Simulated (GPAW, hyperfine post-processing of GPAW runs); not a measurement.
# Reading the 7Li spectrum of LiFeF3

Calculated values: DFT, revPBE+U, plane-wave PAW, GPAW setups, collinear spin, scalar-relativistic (GPAW), contact and point-dipole shifts scaled to 330 K with Θ = 0 K (a pure Curie law); spin-only moments, above the ordering temperature.

```xyz
10
Lattice="1.4738 -4.8566 0.0000 1.4738 4.8566 0.0000 0.0000 0.0000 7.1690" Properties=species:S:1:pos:R:3 pbc="T T T"
Fe    1.4738    2.4378    5.3768
Fe    1.4738   -2.4378    1.7923
F     1.4738    1.3927    0.4977
F     1.4738    3.9387    1.7923
F     1.4738    1.3927    3.0868
F     1.4738   -1.3927    6.6713
F     1.4738   -1.3927    4.0822
F     1.4738   -3.9387    5.3768
Li    0.0000    0.0000    3.5845
Li    0.0000    0.0000    0.0000
```

7Li MAS at 7.05 T (116.7 MHz), 62.5 kHz, 330 K; contact and dipolar shift alone, no orbital or quadrupolar part; lines under 1.5 % of the strongest are left out. Lines of the NMR spectrum (strongest = 100):

```csv
position (ppm),intensity
-1422.9,5.9
-887.2,26
-351.5,100
184.2,81
719.9,51
1255.7,37
1791.4,11
2327.1,2.7
```

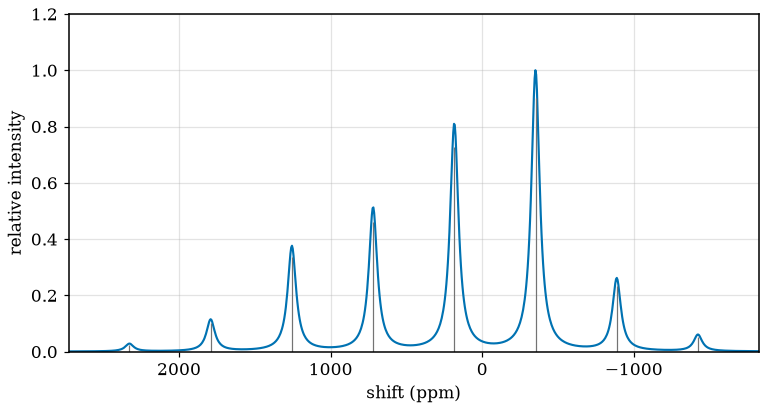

The NMR spectrum, broadened with Lorentzians of width 67 ppm; bars mark the lines.

Q: Find the isotropic shifts among the lines and assign them to the Li sites.

Sidebands are spaced by 536 ppm (the spinning rate over the resonance of 116.7 MHz). An isotropic line need not be the tallest: it is the area-weighted centre of its own family of sidebands, and the one that stays put when the rate is changed. Isotropic shifts: 184 ppm for atom 9 and the 1 atom equivalent to it (10 Fe through links of 89 to 93° (8), 109° (4) and 157° (4)), reduced anisotropy 1624 ppm.

Run time: 6.2 min on 4 MPI ranks of Arm Neoverse V1, shared host (GPAW, SCF, revPBE+U, spin-polarised, LiFeF3, 10 atoms, k-mesh 7×7×3, cutoff 500 eV).

[Logs are printed without paths, hosts, clocks, repeated set-up lines and the standing remarks that a program may print on its own settings, such as how far it seeks lower states.]

[Hosts, paths, dates, database ids (printed as entryN), source tags and the programs' standing remarks are cut or masked in the printed files.]
